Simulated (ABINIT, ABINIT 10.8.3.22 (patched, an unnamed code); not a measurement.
# BAs (F-43m): one start, several treatments of the self-energy

Aim: compare treatments of exchange, screening and correlation for the gap of BAs (F-43m).

Program: ABINIT 10.8.3.22 (patched build). Level of theory: LDA and many-body steps on it, plane waves. Results are calculated unless marked as measured.

**The experiments to reproduce.**

- Gap 1.82 eV: indirect gap from Tauc plot of optical absorption; UV-visible absorption, indirect Tauc plot; 300 K; bulk crystal (three thin as-grown single crystals with the same absorption edge) (“Photoluminescence mapping and time-domain thermo-photoluminescence for rapid imaging and measurement of thermal conductivity of boron arsenide”, 2019, arxiv:1910.07149).

- Gap 4.12 eV: direct gap from square of absorption coefficient, average of two samples; spectroscopic ellipsometry; 300 K; bulk crystal (CVT-grown opaque bulk crystals) (“Optical properties of cubic boron arsenide”, 2019, arxiv:1911.04914).

- Gap 2.02 eV: indirect gap from square root of absorption coefficient, average of three samples; transmission and reflection spectroscopy; 300 K; bulk crystal (CVT-grown platelets about 10 um thick) (“Optical properties of cubic boron arsenide”, 2019, arxiv:1911.04914).

Report form: the programs' logs are mostly left out.

## Step 1: Set-up

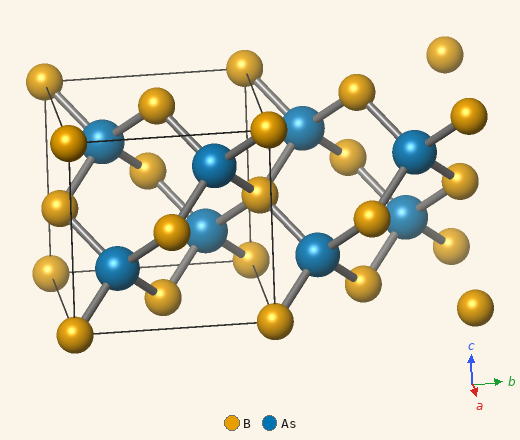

The starting structure, seen slightly off an axis (boron orange, arsenic blue). 1×2×1 cells are drawn. This picture shows the conventional cell, with its axes. Bonds to atoms that aren't drawn are left out. Some periodic images of atoms are drawn too.

The cell and positions come from the Crystallography Open Database and are kept as given unless a step says otherwise.

## Step 2: Empty states on the mesh, 4×4×4 mesh, 98 bands

This step: ABINIT 10.8.3.22 (patched build); DFT, LDA, plane waves, norm-conserving pseudopotentials.

The sums over transitions need many empty states on a uniform mesh; this step solves for them.

File run.abi:

```
acell 3*1.0 Angstrom
rprim 
  -0.000000000000 2.388500000000 2.388500000000
  2.388500000000 -0.000000000000 2.388500000000
  2.388500000000 2.388500000000 -0.000000000000
ntypat 2
znucl 5 33
natom 2
typat 1 2
xred 
  0.000000000000 0.000000000000 0.000000000000
  0.250000000000 0.250000000000 0.250000000000
pp_dirpath "pseudos"
pseudos "B.upf, As.upf"
ecut 34
ngkpt 4 4 4
nshiftk 1
shiftk 0 0 0
kptopt 1
chksymbreak 0
iscf -2
irdden 1
istwfk *1
nband 98
nbdbuf 8
tolwfr 1e-09
nstep 60
prtvol 0
indata_prefix "in"
outdata_prefix "out"
tmpdata_prefix "tmp"
```

Started as:

```console
> abinit run.abi > log
```

The job ended after 33 s (1 MPI rank of Arm Neoverse V1, shared host; peak memory 0.08 GiB).

This step gave:

```
gap                                                           : 1.352 eV
k of the valence top                                          : 0, 0, 0
k of the conduction bottom                                    : 0.5, 0.5, 0
least direct gap                                              : 3.265 eV
k points computed                                             : 8
lowest point of the top converged band, above the valence top : 104.1148 eV
```

On this mesh the gap is 1.352 eV.

The density comes from a self-consistent run that is not shown.

## Step 3: Screening, 4×4×4 mesh, 42 bands, screening to 141.5 eV

The RPA dielectric matrix is built and inverted for each q.

This step: RPA screening on LDA, plane waves, norm-conserving pseudopotentials.

Changes to run.abi since step 2:

```diff
@@ -20,10 +20,11 @@
 chksymbreak 0
-iscf -2
-irdden 1
 istwfk *1
-nband 98
-nbdbuf 8
-tolwfr 1e-09
-nstep 60
-prtvol 0
+occopt 1
+irdwfk 1
+optdriver 3
+nband 42
+ecuteps 5.2
+inclvkb 2
+awtr 1
+symchi 1
 indata_prefix "in"
```

Started as:

```console
> abinit run.abi > log
```

Elapsed: 12 s, on 1 MPI rank; peak memory 0.14 GiB.

Numbers from this step:

```
ε∞ with local fields, on this mesh, along the program's q direction : 14.10
the same without local fields                                       : 15.46
plasma frequency                                                    : 30.18 eV
plane waves in the screening matrix                                 : 113
```

Local fields lower ε∞ by 9 %. On a Γ-centred mesh this coarse the value itself is usually too large, while a short band sum pulls it down.

## Step 4: G0W0, Godby-Needs plasmon pole

The self-energy is evaluated for the states that the input lists, and the levels follow from it, in one-shot runs by the linearised quasiparticle equation.

This step: G0W0 on LDA, plane waves, norm-conserving pseudopotentials.

Changes to run.abi since step 3:

```diff
@@ -23,8 +23,17 @@
 irdwfk 1
-optdriver 3
+optdriver 4
 nband 42
+gwcalctyp 0
+ecutsigx 34
+symsigma 1
+nkptgw 2
+kptgw 
+  0.0000000000 0.0000000000 0.0000000000
+  0.5000000000 0.5000000000 0.0000000000
+bdgw 
+  7 12
+  8 11
 ecuteps 5.2
-inclvkb 2
-awtr 1
-symchi 1
+irdscr 1
+ppmodel 1
 indata_prefix "in"
```

Started as:

```console
> abinit run.abi > log
```

Run time: 5.3 s. Hardware: 1 MPI rank; peak memory 0.15 GiB.

Numbers from this step:

- G0W0 gap on the points computed: 2.282 eV
- starting gap on the mesh: 1.352 eV
- k of the valence top: 0, 0, 0
- k of the conduction bottom: 0.5, 0.5, 0
- Z at the valence top: 0.806
- Z at the conduction bottom: 0.82
- least direct G0W0 gap on the computed points: 4.11 eV

The gap on the mesh goes from 1.35 eV to 2.28 eV, a correction of +0.93 eV.

## Step 5: G0W0, Hybertsen-Louie plasmon pole

Changes to run.abi since step 4:

```diff
@@ -37,3 +37,3 @@
 irdscr 1
-ppmodel 1
+ppmodel 2
 indata_prefix "in"
```

Started as:

```console
> abinit run.abi > log
```

Elapsed: 5.8 s, on 1 MPI rank; peak memory 0.15 GiB.

This step gave:

```
G0W0 gap on the points computed              : 2.3 eV
starting gap on the mesh                     : 1.352 eV
k of the valence top                         : 0, 0, 0
k of the conduction bottom                   : 0.5, 0.5, 0
Z at the valence top                         : 0.856
Z at the conduction bottom                   : 0.862
least direct G0W0 gap on the computed points : 4.235 eV
```

Against G0W0 in ABINIT (4×4×4 mesh, 42 bands, screening to 141.5 eV, Godby-Needs plasmon pole), the gap moves by +0.018 eV.

## Step 6: G0W0, von der Linden-Horsch plasmon pole

Changes to run.abi since step 5:

```diff
@@ -37,3 +37,3 @@
 irdscr 1
-ppmodel 2
+ppmodel 3
 indata_prefix "in"
```

Started as:

```console
> abinit run.abi > log
```

Elapsed: 3.5 s, on 1 MPI rank; peak memory 0.14 GiB.

Numbers from this step:

```yaml
g0w0_gap_on_the_points_computed: 2.285 eV
starting_gap_on_the_mesh: 1.352 eV
k_of_the_valence_top: 0, 0, 0
k_of_the_conduction_bottom: 0.5, 0.5, 0
least_direct_g0w0_gap_on_the_computed_points: 4.220 eV
```

Against G0W0 in ABINIT (4×4×4 mesh, 42 bands, screening to 141.5 eV, Godby-Needs plasmon pole), the gap moves by +0.003 eV.

## Step 7: One-shot COHSEX

This step: one-shot COHSEX on LDA, plane waves, norm-conserving pseudopotentials.

Changes to run.abi since step 6:

```diff
@@ -25,3 +25,3 @@
 nband 42
-gwcalctyp 0
+gwcalctyp 7
 ecutsigx 34
@@ -37,3 +37,2 @@
 irdscr 1
-ppmodel 3
 indata_prefix "in"
```

Started as:

```console
> abinit run.abi > log
```

Wall time 2.5 s (1 MPI rank); peak memory 0.14 GiB.

Numbers from this step:

```yaml
quasiparticle_gap_on_the_points_computed: 2.855 eV
starting_gap_on_the_mesh: 1.352 eV
k_of_the_valence_top: 0, 0, 0
k_of_the_conduction_bottom: 0.5, 0.5, 0
least_direct_quasiparticle_gap_on_the_computed_points: 4.685 eV
```

Against G0W0 in ABINIT (4×4×4 mesh, 42 bands, screening to 141.5 eV, Godby-Needs plasmon pole), the gap moves by +0.573 eV.

## Step 8: One-shot Hartree-Fock

This step: one-shot Hartree-Fock on LDA, plane waves, norm-conserving pseudopotentials.

Changes to run.abi since step 7:

```diff
@@ -24,4 +24,4 @@
 optdriver 4
-nband 42
-gwcalctyp 7
+nband 13
+gwcalctyp 5
 ecutsigx 34
@@ -35,4 +35,4 @@
   8 11
-ecuteps 5.2
-irdscr 1
+ixc_sigma 40
+fftgw 31
 indata_prefix "in"
```

Started as:

```console
> abinit run.abi > log
```

It took 2.3 s on 1 MPI rank; peak memory 0.13 GiB.

This step gave:

```yaml
quasiparticle_gap_on_the_points_computed: 7.963 eV
starting_gap_on_the_mesh: 1.352 eV
k_of_the_valence_top: 0, 0, 0
k_of_the_conduction_bottom: 0.5, 0.5, 0
least_direct_quasiparticle_gap_on_the_computed_points: 9.719 eV
```

Against G0W0 in ABINIT (4×4×4 mesh, 42 bands, screening to 141.5 eV, Godby-Needs plasmon pole), the gap moves by +5.681 eV.

## Step 9: Screening, 4×4×4 mesh, 42 bands, screening to 141.5 eV

This step: RPA screening on LDA, plane waves, norm-conserving pseudopotentials.

Changes to run.abi since step 8:

```diff
@@ -23,16 +23,14 @@
 irdwfk 1
-optdriver 4
-nband 13
-gwcalctyp 5
-ecutsigx 34
-symsigma 1
-nkptgw 2
-kptgw 
-  0.0000000000 0.0000000000 0.0000000000
-  0.5000000000 0.5000000000 0.0000000000
-bdgw 
-  7 12
-  8 11
-ixc_sigma 40
-fftgw 31
+optdriver 3
+nband 42
+ecuteps 5.2
+inclvkb 2
+awtr 1
+symchi 1
+gwcalctyp 2
+nfreqre 16
+freqremax 40 eV
+nfreqim 8
+spmeth 1
+nomegasf 120
 indata_prefix "in"
```

Started as:

```console
> abinit run.abi > log
```

It took 18 s on 1 MPI rank; peak memory 0.17 GiB.

This step gave:

```yaml
eps_infinity_with_local_fields_on_this_mesh_along_the_program_s_q_direction: 14.20
the_same_without_local_fields: 15.58
plasma_frequency: 30.18 eV
plane_waves_in_the_screening_matrix: 113
```

## Step 10: G0W0, contour deformation

This step: G0W0 on LDA, plane waves, norm-conserving pseudopotentials.

Changes to run.abi since step 9:

```diff
@@ -23,14 +23,16 @@
 irdwfk 1
-optdriver 3
+optdriver 4
 nband 42
+gwcalctyp 2
+ecutsigx 34
+symsigma 1
+nkptgw 2
+kptgw 
+  0.0000000000 0.0000000000 0.0000000000
+  0.5000000000 0.5000000000 0.0000000000
+bdgw 
+  7 12
+  8 11
 ecuteps 5.2
-inclvkb 2
-awtr 1
-symchi 1
-gwcalctyp 2
-nfreqre 16
-freqremax 40 eV
-nfreqim 8
-spmeth 1
-nomegasf 120
+irdscr 1
 indata_prefix "in"
```

Started as:

```console
> abinit run.abi > log
```

Run time: 4.1 s. Hardware: 1 MPI rank; peak memory 0.18 GiB.

This step gave:

```
G0W0 gap on the points computed              : 2.271 eV
starting gap on the mesh                     : 1.352 eV
k of the valence top                         : 0, 0, 0
k of the conduction bottom                   : 0.5, 0.5, 0
least direct G0W0 gap on the computed points : 4.101 eV
```

Against G0W0 in ABINIT (4×4×4 mesh, 42 bands, screening to 141.5 eV, Godby-Needs plasmon pole), the gap moves by −0.011 eV.

## Step 11: Side by side

Times are wall times on 1 MPI rank of Arm Neoverse V1, shared host, good to a factor of about two. A run's time includes the screening step that it read.

| run | mesh | bands | screening cutoff (eV) | DFT gap (eV) | gap on the mesh (eV) | direct (eV) | ε∞ used | time |
| --- | --- | --- | --- | --- | --- | --- | --- | --- |
| G0W0, Godby-Needs plasmon pole | 4×4×4 | 42 | 141.5 | 1.352 | 2.282 | 4.110 | 14.10 | 18 s |
| G0W0, Hybertsen-Louie plasmon pole | 4×4×4 | 42 | 141.5 | 1.352 | 2.300 | 4.235 | 14.10 | 18 s |
| G0W0, von der Linden-Horsch plasmon pole | 4×4×4 | 42 | 141.5 | 1.352 | 2.285 | 4.220 | 14.10 | 16 s |
| one-shot COHSEX | 4×4×4 | 42 | 141.5 | 1.352 | 2.855 | 4.685 | 14.10 | 15 s |
| one-shot Hartree-Fock | 4×4×4 | - | - | 1.352 | 7.963 | 9.719 | - | 2.3 s |
| G0W0, contour deformation | 4×4×4 | 42 | 141.5 | 1.352 | 2.271 | 4.101 | 14.20 | 22 s |

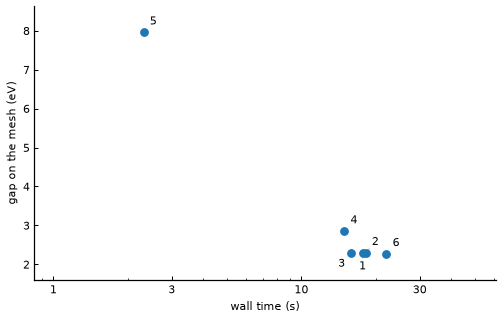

Result against wall time. Points are numbered: 1 G0W0, Godby-Needs plasmon ; 2 G0W0, Hybertsen-Louie plas; 3 G0W0, von der Linden-Horsc; 4 one-shot COHSEX; 5 one-shot Hartree-Fock; 6 G0W0, contour deformation.

## Step 12: Summary of results

- G0W0, Godby-Needs plasmon pole: 2.282 eV
- G0W0, Hybertsen-Louie plasmon pole: 2.300 eV
- G0W0, von der Linden-Horsch plasmon pole: 2.285 eV
- one-shot COHSEX: 2.855 eV
- one-shot Hartree-Fock: 7.963 eV
- G0W0, contour deformation: 2.271 eV
- known limits: not at the basis limit; exchange with frozen shells missing; no spin-orbit coupling; coarse k mesh

G0W0, Hybertsen-Louie plasmon pole: +0.018 eV against G0W0, Godby-Needs plasmon pole. G0W0, von der Linden-Horsch plasmon pole: +0.003 eV against G0W0, Godby-Needs plasmon pole. One-shot COHSEX: +0.573 eV against G0W0, Godby-Needs plasmon pole. One-shot Hartree-Fock: +5.681 eV against G0W0, Godby-Needs plasmon pole. G0W0, contour deformation: −0.011 eV against G0W0, Godby-Needs plasmon pole. Bare exchange alone opens the gap to 7.96 eV; against G0W0, correlation takes back 5.68 eV. Static COHSEX lies above G0W0: it lacks the factor Z and overstates the Coulomb hole of the filled states. Against experiment, by G0W0, Godby-Needs plasmon pole: the gap of 2.28 eV lies +0.46 eV from the measured 1.82 eV (indirect, 300 K, 2019); the direct gap of 4.11 eV lies −0.01 eV from the measured 4.12 eV (direct, 300 K, 2019); the gap of 2.28 eV lies +0.26 eV from the measured 2.02 eV (indirect, 300 K, 2019). An exciton line or allowed optical edge lies below the quasiparticle gap by the binding energy; a forbidden edge can push the onset above it. These are gaps on the mesh, at modest bands and cutoff. The calculation has static nuclei and no excitons; a measured gap holds zero-point and thermal motion, which mostly lowers it. Bands and cutoff are finite, so the gap is not at the basis limit. The miss can reach some tenths of an eV and take either sign; the mesh is an error of its own. In the G0W0 runs levels were corrected at 2 k points alone, so a gap called «on the mesh» is the least over those, and an edge elsewhere would be missed. A denser mesh or path gives a starting gap of 1.16 eV: the GW mesh misses a band edge, so its gaps are not the fundamental one. The 4×4×4 mesh is coarse for this cell, which bears on the long-range parts of exchange and screening. The norm-conserving file of at least one element keeps a d shell over frozen s and p shells of the same row. Exchange with those shells is missing from the self-energy, an error of 0.3 to 0.9 eV in cases checked, whose sign depends on which edge lies on those atoms. The many-body steps are scalar-relativistic: spin-orbit coupling is not in them.

[Paths, hosts, dates, memory and timing lines, banners, echoed tables and standing remarks are left out of the program output.]

[Logs are printed without paths, hosts, clocks, repeated set-up lines and the standing remarks that a program may print on its own settings, such as how far it seeks lower states.]

[Runs of the session that timed out or met a known fault of the program may be left out.]

[Hosts, paths, dates, database ids (printed as entryN), source tags and the programs' standing remarks are cut or masked in the printed files.]

[G0W0 gaps are taken among the corrected bands and points alone; a level outside them can change the order at an edge.]

[Where the unnamed code stands beside ABINIT at settings called matched, ABINIT's density can come from a denser mesh and the files from another edition; pairs whose starting gaps differed by over 0.03 eV were left out, so agreement reads better than it is.]
